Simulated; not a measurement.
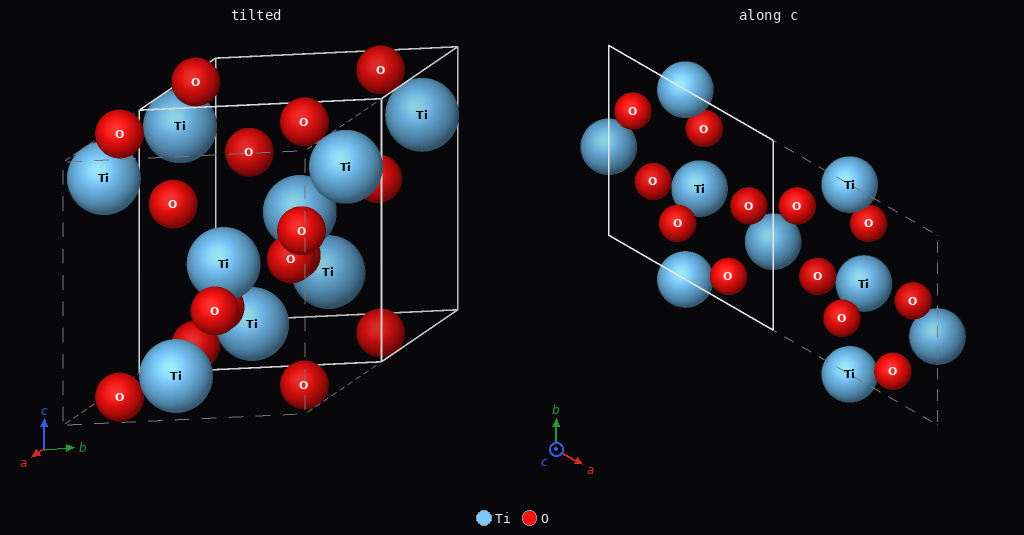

The image is a spheres-only drawing of a crystal, viewed slightly off an axis and along the c axis. The structure is repeated 2×1×1 times; solid lines mark one unit cell.

TiO2, a = 5.56 Å, b = 5.56 Å, c = 6.06 Å, α = 90.00°, β = 90.00°, γ = 120.00°.

Results below were computed with DFT r2SCAN, scalar-relativistic, plane waves, PAW; the settings were a cutoff energy of 500 eV, a 6×6×4 grid in reciprocal space, Gaussian smearing of 0.05 eV, no spin polarisation.

Predict the gap.

Answer. An insulator at this level, with a gap of 3.90 eV on the k-mesh (the true edges may lie between mesh points, so the gap can be somewhat smaller).

How far is the cell from zero pressure?

Answer. The computed pressure is 0.7 GPa (compressed: it would expand). The stress isn't hydrostatic: its largest component is 2.8 GPa.

Starting structure: an entry, possibly a prediction, of the Crystallography Open Database. The cell was then strained or its atoms displaced on purpose. It went into a calculation with the program.

At this level of theory the run's own cell isn't at rest (forces up to 5.0 eV/Å), so its distances can differ from those at equilibrium, the more so the softer the solid.

The r2SCAN single point behind this (9 atoms in its input) took 22 s (wall time) on 2 threads of Intel Xeon 6975P-C (Granite Rapids), with a peak memory of 1 GiB. Command: `dft run input.yaml --threads 2 --pin off --max-ram 5120MiB --backend cpu --events-out ev --progress --plain --runs-dir out`. The host was shared with other jobs. The program was a development build.
